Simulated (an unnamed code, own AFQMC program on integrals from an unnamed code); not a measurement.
**CH3O (doublet): AFQMC on the coupled-cluster ladder as a free ligand, def2-TZVP**

How near does AFQMC come to the top of the ladder for CH3O (doublet)?

The runs use the unnamed code, Gaussian basis, and an in-house AFQMC program on its integrals; all values are calculated; def2-TZVP, frozen cores.

To be run: PBE (unrestricted); r2SCAN (unrestricted); CCSD(T) on UHF; PBE0 (unrestricted); B3LYP (unrestricted); wB97M-V (unrestricted); B2PLYP (unrestricted); CCSDT(Q) on UHF; Phaseless AFQMC, CISD trial on UHF; Phaseless AFQMC, single-determinant trial on UHF; Free-projection AFQMC, CISD trial on UHF.

### 1 What is computed

The geometry is a PBE0/def2-SVP stationary point (not a proven minimum).

5 atoms, charge 0, spin multiplicity 2.

Atoms are counted from 1 here; the program's logs count them from 0.

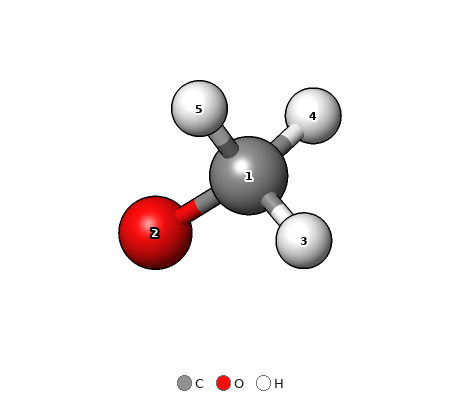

The structure; carbon grey, oxygen red, hydrogen white; atoms are numbered from 1 in the order of the file.

### 2 PBE (unrestricted)

File in.yaml:

```yaml
crystal:
  periodic: [false, false, false]
  atoms:
    - {symbol: C, position_ang: [0.218608, 0.988569, -0.090409]}
    - {symbol: O, position_ang: [0.901543, -0.168429, 0.023432]}
    - {symbol: H, position_ang: [-0.454280, 1.038058, -0.972546]}
    - {symbol: H, position_ang: [-0.319082, 1.294502, 0.831848]}
    - {symbol: H, position_ang: [0.991211, 1.776800, -0.259325]}
basis:
  gaussian: {orbitals: def2-TZVP}
magnetization: {spin_polarized: true, initial_magnetization: 1}
hamiltonian: {xc: {name: PBE}}
output: {orbitals: {seedname: orbitals}}
```

On the command line:

```sh
$ dft run in.yaml --threads 1 --pin off --events-out ev --progress --plain --max-ram 8192MiB --backend cpu
```

Output:

```text
Functional definition: PBE
  name "PBE"
  cite "Perdew, Burke & Ernzerhof, Phys. Rev. Lett. 77, 3865 (1996) doi:10.1103/PhysRevLett.77.3865"
  parent pbe
  parameter kappa = 0.804
  parameter beta = 0.06672455060314922
  exchange = pbe_x(kappa = kappa, mu = beta*pi^2/3)
  correlation = pbe_c(beta = beta)
463 factors; their error is unknown
mean field evaluation 1: about -3123.8157 eV, gradient 3.2e1 eV
mean field evaluation 2: about -3119.5680 eV, gradient 4.3e1 eV
mean field evaluation 4: about -3128.2058 eV, gradient 4.5e0 eV
mean field evaluation 8: about -3128.2649 eV, gradient 3.6e-2 eV
mean field evaluation 16: about -3128.2649 eV, gradient 9.9e-6 eV
mean field evaluation 32: about -3128.1025 eV, gradient 2.0e0 eV
mean field -3128.26493784 eV, -114.9616160515 hartree, gradient 4.4e-6 eV, S^2 0.752560; 3 other end points of the search recorded, 0 dependent functions left out
reference -3128.26496669 eV, -114.9616171116 hartree; 9, 8 occupied and 71, 72 virtual orbitals, 463 factors
Total energy: -3128.26496669 eV, -114.9616171116 hartree
```

It took 2 s on 1 thread of AMD EPYC 7R13 (Zen 3), shared host; peak memory 0.73 GiB.

From the report: ⟨S²⟩ of the determinant 0.753 (pure doublet: 0.75).

### 3 r2SCAN (unrestricted)

in.yaml: that of step 2 with these lines changed.

```diff
@@ -11,3 +11,2 @@
 magnetization: {spin_polarized: true, initial_magnetization: 1}
-hamiltonian: {xc: {name: PBE}}
-output: {orbitals: {seedname: orbitals}}
+hamiltonian: {xc: {name: r2SCAN}}
```

Launched as before.

Output:

```text
Functional definition: r2SCAN
  name "r2SCAN"
  cite "Furness, Kaplan, Ning, Perdew & Sun, J. Phys. Chem. Lett. 11, 8208 (2020) doi:10.1021/acs.jpclett.0c02405"
  cite "Furness, Kaplan, Ning, Perdew & Sun, J. Phys. Chem. Lett. 11, 9248 (2020) doi:10.1021/acs.jpclett.0c03077"
  parent r2scan
  parameter k0 = 0.174
  parameter k1 = 0.065
  parameter a1 = 4.9479
  exchange = r2scan_x(k0 = k0, k1 = k1, a1 = a1)
  correlation = r2scan_c
463 factors; their error is unknown
mean field evaluation 1: about -3126.7374 eV, gradient 2.9e1 eV
mean field evaluation 2: about -3125.2924 eV, gradient 3.4e1 eV
mean field evaluation 4: about -3130.2662 eV, gradient 3.2e0 eV
mean field evaluation 8: about -3130.2913 eV, gradient 3.0e-2 eV
mean field evaluation 16: about -3130.2913 eV, gradient 8.8e-5 eV
mean field evaluation 32: about -3130.2156 eV, gradient 3.2e-1 eV
mean field -3130.29132332 eV, -115.0360843444 hartree, gradient 1.2e-5 eV, S^2 0.755257; 3 other end points of the search recorded, 0 dependent functions left out
reference -3130.29133195 eV, -115.0360846615 hartree; 9, 8 occupied and 71, 72 virtual orbitals, 463 factors
Total energy: -3130.29133195 eV, -115.0360846615 hartree
```

Run time: 5.5 s. Hardware: 1 thread of AMD EPYC 7R13 (Zen 3), shared host; peak memory 0.73 GiB.

From the report: ⟨S²⟩ of the determinant 0.755 (pure doublet: 0.75).

### 4 CCSD(T) on UHF

in.yaml: that of step 3 with these lines changed.

```diff
@@ -11,2 +11,2 @@
 magnetization: {spin_polarized: true, initial_magnetization: 1}
-hamiltonian: {xc: {name: r2SCAN}}
+correlation: {method: ccsd_t, electrons: outside_noble_gas, hamiltonian_folder: ham}
```

On the command line:

```sh
$ dft run in.yaml --threads 1 --pin off --events-out ev --progress --plain --max-ram 24576MiB --backend cuda --devices 0, --max-vram 18GiB
```

Output, shortened:

```text
Functional definition: HF
  name "HF"
  cite "Fock, Z. Phys. 61, 126 (1930) doi:10.1007/BF01340294"
  parent pbe
[...]
552 factors; integrals over basis functions are off by at most 1.2e-3 eV
[...]
mean field -3114.84561553 eV, -114.4684650524 hartree, gradient 3.2e-6 eV, S^2 0.760241; 4 other end points of the search recorded, 0 dependent functions left out
determinant -3114.84561553 eV, -114.4684650524 hartree, with singles and doubles -3125.47953195 eV, -114.8592542730 hartree
determinant -3114.69757989 eV, -114.4630248430 hartree, with singles and doubles -3125.30572033 eV, -114.8528668137 hartree
determinant -3114.84561553 eV, -114.4684650524 hartree, with singles and doubles -3125.43373966 eV, -114.8575714374 hartree
determinant -3114.69757989 eV, -114.4630248430 hartree, with singles and doubles -3125.25875680 eV, -114.8511409360 hartree
2 core orbitals not correlated: weight in the atoms' cores, before any rotation towards them, 1.000 or more for the frozen orbitals, at most 0.000 for the correlated occupied ones
reference -3114.84561553 eV, -114.4684650524 hartree; 7, 6 occupied and 71, 72 virtual orbitals, 552 factors
second order -9.78234356 eV of doubles, -0.00000000 eV of singles
cycle   1  -10.58812510 eV  change   -9.7e-7 eV  update   4.7e-6
perturbative correction -0.33335697 eV, -0.0122506426 hartree
Total energy: -3125.76709760 eV, -114.8698221157 hartree
```

Run time: 9.5 s. Hardware: 1 × NVIDIA H100 80GB HBM3 with 1 thread of AMD EPYC 7R13 (Zen 3), shared host; peak host memory 0.8 GiB.

From the report: ⟨S²⟩ of the determinant 0.760 (pure doublet: 0.75); correlation -10.9215 eV; T1 0.020; largest double amplitude 0.03.

This run also writes the integrals to the folder ham.

### 5 PBE0 (unrestricted)

in.yaml: that of step 4 with these lines changed.

```diff
@@ -11,2 +11,3 @@
 magnetization: {spin_polarized: true, initial_magnetization: 1}
-correlation: {method: ccsd_t, electrons: outside_noble_gas, hamiltonian_folder: ham}
+hamiltonian: {xc: {name: PBE0}}
+output: {orbitals: {seedname: orbitals}}
```

On the command line:

```sh
$ dft run in.yaml --threads 1 --pin off --events-out ev --progress --plain --max-ram 8192MiB --backend cpu
```

Output:

```text
Functional definition: PBE0
  name "PBE0"
  cite "Adamo & Barone, J. Chem. Phys. 110, 6158 (1999) doi:10.1063/1.478522"
  cite "Perdew, Burke & Ernzerhof, Phys. Rev. Lett. 77, 3865 (1996) doi:10.1103/PhysRevLett.77.3865"
  parent pbe
  parameter a = 0.25
  parameter kappa = 0.804
  parameter beta = 0.06672455060314922
  exchange = (1 - a)*pbe_x(kappa = kappa, mu = beta*pi^2/3) + a*exact_x
  correlation = pbe_c(beta = beta)
463 factors; their error is unknown
mean field evaluation 1: about -3125.7771 eV, gradient 2.5e1 eV
mean field evaluation 2: about -3125.5341 eV, gradient 2.7e1 eV
mean field evaluation 4: about -3128.4200 eV, gradient 2.0e0 eV
mean field evaluation 8: about -3128.4365 eV, gradient 2.5e-2 eV
mean field evaluation 16: about -3128.4365 eV, gradient 1.3e-4 eV
mean field evaluation 32: about -3128.3635 eV, gradient 2.4e-1 eV
mean field -3128.43649673 eV, -114.9679207243 hartree, gradient 9.6e-6 eV, S^2 0.754253; 2 other end points of the search recorded, 0 dependent functions left out
reference -3128.43651737 eV, -114.9679214829 hartree; 9, 8 occupied and 71, 72 virtual orbitals, 463 factors
Total energy: -3128.43651737 eV, -114.9679214829 hartree
```

Wall time 2.9 s (1 thread of AMD EPYC 7R13 (Zen 3), shared host); peak memory 0.73 GiB.

From the report: ⟨S²⟩ of the determinant 0.754 (pure doublet: 0.75).

### 6 B3LYP (unrestricted)

in.yaml: that of step 5 with these lines changed.

```diff
@@ -11,3 +11,2 @@
 magnetization: {spin_polarized: true, initial_magnetization: 1}
-hamiltonian: {xc: {name: PBE0}}
-output: {orbitals: {seedname: orbitals}}
+hamiltonian: {xc: {name: B3LYP}}
```

Same command.

Output, shortened:

```text
Functional definition: B3LYP
  name "B3LYP"
  cite "Stephens, Devlin, Chabalowski & Frisch, J. Phys. Chem. 98, 11623 (1994) doi:10.1021/j100096a001"
  cite "Becke, Phys. Rev. A 38, 3098 (1988) doi:10.1103/PhysRevA.38.3098"
  cite "Lee, Yang & Parr, Phys. Rev. B 37, 785 (1988) doi:10.1103/PhysRevB.37.785"
  cite "Vosko, Wilk & Nusair, Can. J. Phys. 58, 1200 (1980) doi:10.1139/p80-159"
[...]
463 factors; their error is unknown
[...]
mean field -3132.12699031 eV, -115.1035438618 hartree, gradient 3.6e-6 eV, S^2 0.753796; 2 other end points of the search recorded, 0 dependent functions left out
reference -3132.12718324 eV, -115.1035509521 hartree; 9, 8 occupied and 71, 72 virtual orbitals, 463 factors
Total energy: -3132.12718324 eV, -115.1035509521 hartree
```

Wall time 2.9 s (1 thread of AMD EPYC 7R13 (Zen 3), shared host); peak memory 0.73 GiB.

From the report: ⟨S²⟩ of the determinant 0.754 (pure doublet: 0.75).

### 7 wB97M-V (unrestricted)

in.yaml: that of step 6 with these lines changed.

```diff
@@ -11,2 +11,3 @@
 magnetization: {spin_polarized: true, initial_magnetization: 1}
-hamiltonian: {xc: {name: B3LYP}}
+hamiltonian: {xc: {name: wB97M-V}}
+output: {orbitals: {seedname: orbitals}}
```

The command is unchanged.

Output, shortened:

```text
Functional definition: wB97M-V
  name "wB97M-V"
  cite "Mardirossian & Head-Gordon, J. Chem. Phys. 144, 214110 (2016) doi:10.1063/1.4952647"
  cite "Becke, J. Chem. Phys. 107, 8554 (1997) doi:10.1063/1.475007"
  cite "Vydrov & Van Voorhis, J. Chem. Phys. 133, 244103 (2010) doi:10.1063/1.3521275"
  # Of w^i u^j: cxij and so on, Table III.
[...]
  gx(w, u) = 1 - cx + cx01*u + cx10*w
  gss(w, u) = css00 + css04*u^4 + css10*w + css20*w^2 + css43*w^4*u^3
  gos(w, u) = cos00 + cos10*w + (cos20 + cos21*u)*w^2 + (cos60 + cos61*u)*w^6
[...]
      + integral(e_c_pw_mod_opposite_spin*gos(b97_w_opposite, b97_u_opposite)) + vv10(b, c)
463 factors; their error is unknown
129 factors; integrals over basis functions are off by at most 1.0e-5 eV
[...]
mean field -3130.55535202 eV, -115.0457872202 hartree, gradient 3.4e-6 eV, S^2 0.753642; 2 other end points of the search recorded, 0 dependent functions left out
reference -3130.55538272 eV, -115.0457883482 hartree; 9, 8 occupied and 71, 72 virtual orbitals, 463 factors
Total energy: -3130.55538272 eV, -115.0457883482 hartree
```

It took 11 s on 1 thread of AMD EPYC 7R13 (Zen 3), shared host; peak memory 0.73 GiB.

From the report: ⟨S²⟩ of the determinant 0.754 (pure doublet: 0.75).

### 8 B2PLYP (unrestricted)

in.yaml: that of step 7 with these lines changed.

```diff
@@ -11,3 +11,3 @@
 magnetization: {spin_polarized: true, initial_magnetization: 1}
-hamiltonian: {xc: {name: wB97M-V}}
-output: {orbitals: {seedname: orbitals}}
+hamiltonian: {xc: {name: B2PLYP}}
+correlation: {electrons: outside_noble_gas}
```

Same command.

Output, shortened:

```text
Functional definition: B2PLYP
  name "B2PLYP"
  cite "Grimme, J. Chem. Phys. 124, 034108 (2006) doi:10.1063/1.2148954"
  cite "Becke, Phys. Rev. A 38, 3098 (1988) doi:10.1103/PhysRevA.38.3098"
  cite "Lee, Yang & Parr, Phys. Rev. B 37, 785 (1988) doi:10.1103/PhysRevB.37.785"
[...]
552 factors; integrals over basis functions are off by at most 1.2e-3 eV
[...]
mean field -3126.24133751 eV, -114.8872501110 hartree, gradient 7.7e-6 eV, S^2 0.756326; 2 other end points of the search recorded, 0 dependent functions left out
2 core orbitals not correlated: weight in the atoms' cores, before any rotation towards them, 1.000 or more for the frozen orbitals, at most 0.000 for the correlated occupied ones
reference -3126.24145718 eV, -114.8872545089 hartree; 7, 6 occupied and 71, 72 virtual orbitals, 552 factors
second order -11.89562728 eV of doubles, -0.00000000 eV of singles
Total energy: -3129.45327655 eV, -115.0052866935 hartree
```

Wall time 3.8 s (1 thread of AMD EPYC 7R13 (Zen 3), shared host); peak memory 0.73 GiB.

From the report: ⟨S²⟩ of the determinant 0.756 (pure doublet: 0.75).

(Part 1 of 2 ends here.)
